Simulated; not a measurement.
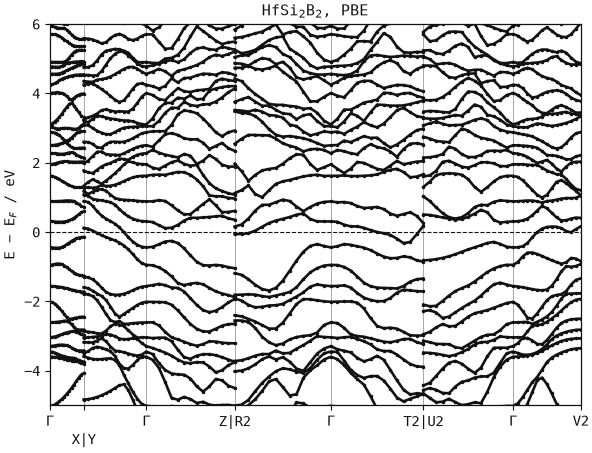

Band structure. Energies are counted from the Fermi level.

Calculation on HfSi$_{2}$B$_{2}$, space group P-1, 10 atoms in the cell.

Level of theory: DFT PBE, scalar-relativistic, plane waves, PAW, no spin polarisation, 12×8×6 k mesh, 420 eV cutoff, Gaussian smearing of 0.1 eV.

Metal, semiconductor or insulator?

Answer. A metal: 3 bands cross the Fermi level along this path.

Which levels at Γ lie nearest to the Fermi level?

Answer. At Γ the nearest levels lie 0.45 eV below and 0.30 eV above the Fermi level.

The structure is an invented one, so it need not be a known or stable phase. Spin-orbit coupling is left out, which matters for Hf.

The PBE single point behind this (10 atoms in its input) needed 6.5 min of wall time on one thread of Intel Xeon Platinum 8488C (Sapphire Rapids), with a peak memory of 2 GiB. The host was shared with other jobs. The program was a development build.
